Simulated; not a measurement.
Single-point calculation, with input and output: PbTe

System: PbTe (Fm-3m, 2 atoms in the cell).
Method: DFT PBE, scalar-relativistic, plane waves, PAW, no spin polarisation.

The structure derives from a Materials Project entry.

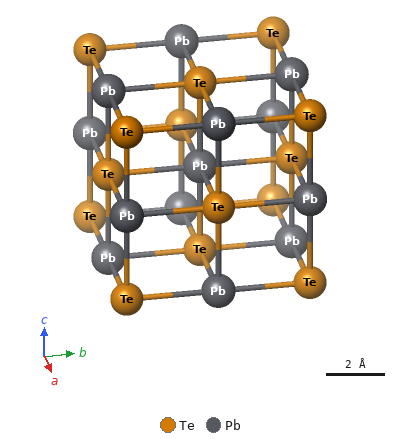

Figure 1. The input geometry (ball-and-stick view of the cell 4 times as large as that of the calculation, set on its symmetry axes, seen at an oblique angle). Near neighbours in the crystal (not all of them lie inside the picture): Te has 6 Pb at 3.27 Å; Pb has 6 Te at 3.27 Å.

**Input file**
```yaml
crystal:
  lattice:
    - [0.0, 3.2708968051, 3.2708968051]
    - [3.2708968051, 0.0, 3.2708968051]
    - [3.2708968051, 3.2708968051, 0.0]
  atoms:
    - { symbol: Te, position: [0.0, 0.0, 0.0] }
    - { symbol: Pb, position: [0.5, 0.5, 0.5] }
basis:
  ecutwfc: 420
kpoints:
  mp_grid: { grid: [6, 6, 6] }
hamiltonian:
  xc: pbe
scf:
  occupations: { method: gaussian, width: 0.1 }
output:
  forces: true
  stress: true
  eigenvalues: true
```

Run on 8 threads of Arm Neoverse V1, 24 GiB of memory available, shared host.

Command:
```bash
dft run input.yaml --threads 8 --pin off --max-ram 16384MiB --backend cpu --events-out ev --progress --plain --runs-dir out
```

**Log**
```
Engine: dft, aarch64-unknown-linux-gnu
Pseudopotentials: kind: paw
Pseudopotential: Te, paw, valence charge 16, recommended cutoff 420 eV (normal), Te.paw
Pseudopotential: Pb, paw, valence charge 14, recommended cutoff 420 eV (normal), Pb.paw
Functional definition: PBE
  parameter kappa = 0.804
  parameter beta = 0.06672455060314922
  exchange = pbe_x(kappa = kappa, mu = beta*pi^2/3)
  correlation = pbe_c(beta = beta)
Crystal: 2 atoms, lattice volume = 69.989 Å³
Basis set: ecut = 420 eV, 1363 PW (Γ), exchange–correlation on 64×64×64 points (8 copies of the dense FFT grid, shifted against one another)
Bands: 19, of which v1, the nominal top of the filled ones, is band 15 counted from 1 (14 counted from 0)
Symmetry: 48 space group operations
Space group: Fm-3m (ITA 225), of the structure as read, at distance tolerance 4.1e-5 Å
k-points: 16 of 216
Non-local potential: Te, projectors of the file, l = 0: 2, l = 1: 2, l = 2: 2, l = 3: 2
Non-local potential: Pb, projectors of the file, l = 0: 2, l = 1: 2, l = 2: 2, l = 3: 2
PAW form: soft (Blöchl's): semilocal exchange-correlation on the pseudo side does not see the compensation charge
PAW one-centre angular grid: Te, 590 points (default); XC on 64 Gauss nodes
PAW one-centre angular grid: Pb, 590 points (default); XC on 64 Gauss nodes
Initial density: superposition of atomic densities (neutral atoms: chi_scale 0, normalization atom), corrected by the library's trained network
Initial wavefunctions: pseudopotential atomic-orbital guess
Functional: x = pbe(κ = 0.804, μ = 0.2195149727645171), c = pbe(β = 0.06672455060314922)
SCF iter   1: F=—  HF=-18887.187394 eV  |F-HF|=—  |Δ(HF+E_count)|=         —  Δρ=4.97e-4  dr2=1.95e-4  ethr=1.77e-3  ⟨swp⟩=6.2  Hψ=1514  notcnv=0
preconditioner: auto → none  [insulator: Δε(μ)=0.802 eV  Ē_g=14.627 eV  σ=0.100 eV  W_gap=1.00  n_scr=14 (ndim 8)  ℏωp=19.8 eV  f_vac=0.017  D(μ)=0.00/eV (n_scr^D=0)  ε∞_Penn≈2.8]
SCF iter   2: F=—  HF=-18887.185612 eV  |F-HF|=—  |Δ(HF+E_count)|=   1.78e-3  Δρ=3.50e-4  dr2=7.81e-5  ethr=6.50e-7  ⟨swp⟩=3.1  Hψ=812  notcnv=0
SCF iter   3: F=—  HF=-18887.185616 eV  |F-HF|=—  |Δ(HF+E_count)|=   3.10e-6  Δρ=1.64e-4  dr2=1.27e-5  ethr=2.60e-7  ⟨swp⟩=2.0  Hψ=437  notcnv=0
SCF iter   4: F=—  HF=-18887.185643 eV  |F-HF|=—  |Δ(HF+E_count)|=   2.72e-5  Δρ=5.92e-5  dr2=2.73e-6  ethr=4.25e-8  ⟨swp⟩=2.0  Hψ=544  notcnv=0
SCF iter   5: F=—  HF=-18887.185641 eV  |F-HF|=—  |Δ(HF+E_count)|=   1.50e-6  Δρ=2.39e-5  dr2=4.84e-7  ethr=9.11e-9  ⟨swp⟩=2.0  Hψ=544  notcnv=0
SCF iter   6: F=-18887.185641 eV  HF=-18887.185641 eV  |F-HF|=5.66e-8  |Δ(HF+E_count)|=   2.11e-8  Δρ=7.57e-6  dr2=4.62e-8  ethr=3.33e-10  ⟨swp⟩=4.3  Hψ=1570  notcnv=0
SCF 1 converged in 6 iterations: F = -18887.185641 eV  dr2 = 4.62e-8
  greatest PAW one-centre occupation: 0.998 electrons in one spin orbital (limit 2), on the Te atom at site 0 (counted from 0), in its partial waves of l = 2
```

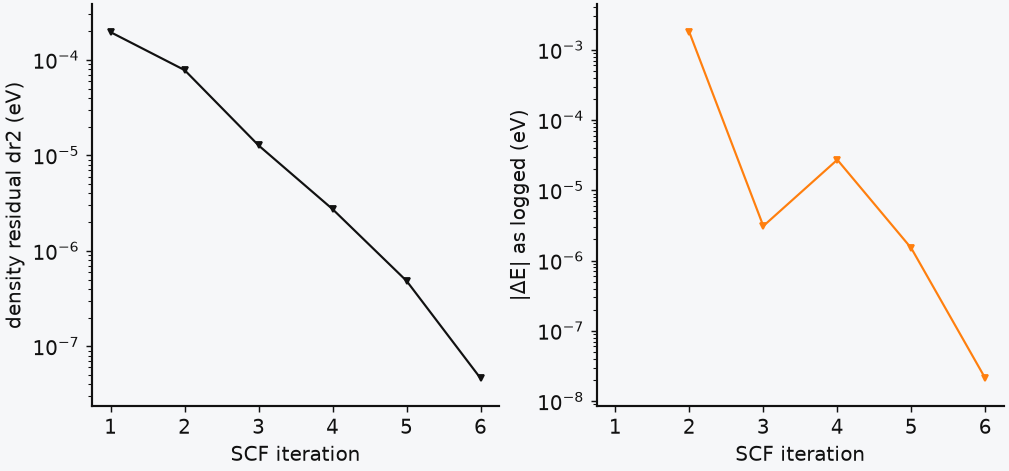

Figure 2. Convergence of the self-consistent field: density residual dr2 and size of the energy change against the SCF iteration. The residual falls at every step.

```
SCF converged after 6 iterations
Free energy (F): -18887.185641 eV
Harris-Foulkes:  -18887.185641 eV  (|F-HF|=5.66e-8)
Internal energy: -18887.185641 eV  (E = F + TS)
E sigma→0 (E₀):  -18887.185641 eV
Fermi energy:    8.523333 eV
--- Per-component energies (eV) ---
  E_band       = -330.352447
  E_kinetic    = 467.362726
  E_local      = -2440.463594  (includes V_loc(G=0)·N_el)
  E_nonlocal   = 39.754990
  E_hartree    = 1275.850381
  E_xc         = -345.111161
  E_vxc        = -236.491776  (∫ρ·V_xc dr)
  E_paw        = -15066.458185  (= ΣΔE_a)
  E_vpaw       = -712.201828  (= ΣTr[D̂ρ^β])
  E_aug_tail   = -0.000151  (compensation charges beyond the density's cutoff)
  E_ewald      = -2818.120647
  E_smearing   = -0.000000  (= −TS)
  E_closure    = 0.000000  (closes the sum)
  Σ components = -18887.185641   (vs F -18887.185641, Δ=0.00e0)
--- Forces (eV/Å), atoms counted from 1 ---
  atom   1  Te    -0.00000000     0.00000000    -0.00000000
  atom   2  Pb     0.00000000    -0.00000000     0.00000000
  max |Σ_I F_I| component: 6.49e-29 eV/Å
--- Stress (GPa, compression-positive) ---
        0.503864       0.000000       0.000000
        0.000000       0.503864      -0.000000
       -0.000000       0.000000       0.503864
  P = ⅓ Tr σ = 0.5039 GPa (5.039 kbar)
--- Band table (eV; the first three rows and the last of 16) ---
  k-point 0: bands = ["-27.8996", "-27.8996", "-27.8949", "-27.8949", "-27.8949", "-8.5506", "-8.5506", "-8.5447", "-8.5447", "-8.5447", "-3.5982", "2.4433", "6.9123", "6.9123", "6.9123", "12.1582", "12.1582", "12.1582", "14.0247"]
  k-point 1: bands = ["-27.8995", "-27.8995", "-27.8949", "-27.8949", "-27.8949", "-8.5536", "-8.5536", "-8.5441", "-8.5413", "-8.5413", "-3.3746", "1.7962", "6.9806", "6.9806", "7.2454", "11.0220", "11.2739", "11.2739", "13.8802"]
  k-point 2: bands = ["-27.8995", "-27.8995", "-27.8948", "-27.8947", "-27.8947", "-8.5604", "-8.5604", "-8.5430", "-8.5337", "-8.5337", "-2.7690", "0.5212", "7.1832", "7.1832", "7.7701", "9.6216", "10.0391", "10.0391", "14.7741"]
  k-point 15: bands = ["-27.8997", "-27.8993", "-27.8949", "-27.8945", "-27.8942", "-8.5914", "-8.5487", "-8.5457", "-8.5306", "-8.5227", "-1.9444", "0.4234", "4.2305", "5.0141", "6.9782", "10.9036", "12.5418", "13.9909", "14.0415"]
```

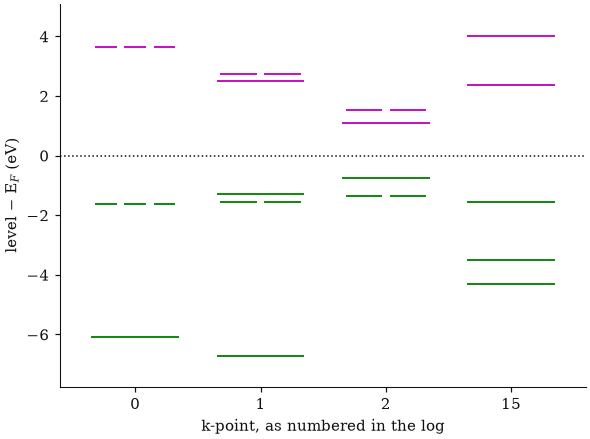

Figure 3. Kohn–Sham levels near the Fermi level (dotted) at the few k-points that the log prints; levels within 0.02 eV of each other stand side by side. Among these points the highest filled and lowest empty levels are 1.85 eV apart; the gap on the full mesh, 0.80 eV, has an edge at a point that isn't printed.

**Key numbers**

| quantity | value |
| --- | --- |
| outcome | converged |
| space group (tolerance 0.01 Å) | Fm-3m (225) |
| electrons treated | 30 |
| free energy | −18887.1856 eV |
| Fermi energy | 8.523 eV |
| gap on the k-point mesh | 0.80 eV |
| pressure | 0.50 GPa |
| largest force (length of the vector) | under 0.001 eV/Å |
| wall time | 0.96 s (CPU time 2.6 s) |
| peak memory | 0.39 GiB |

**Notes**

Spin–orbit coupling is left out, which matters for Pb.
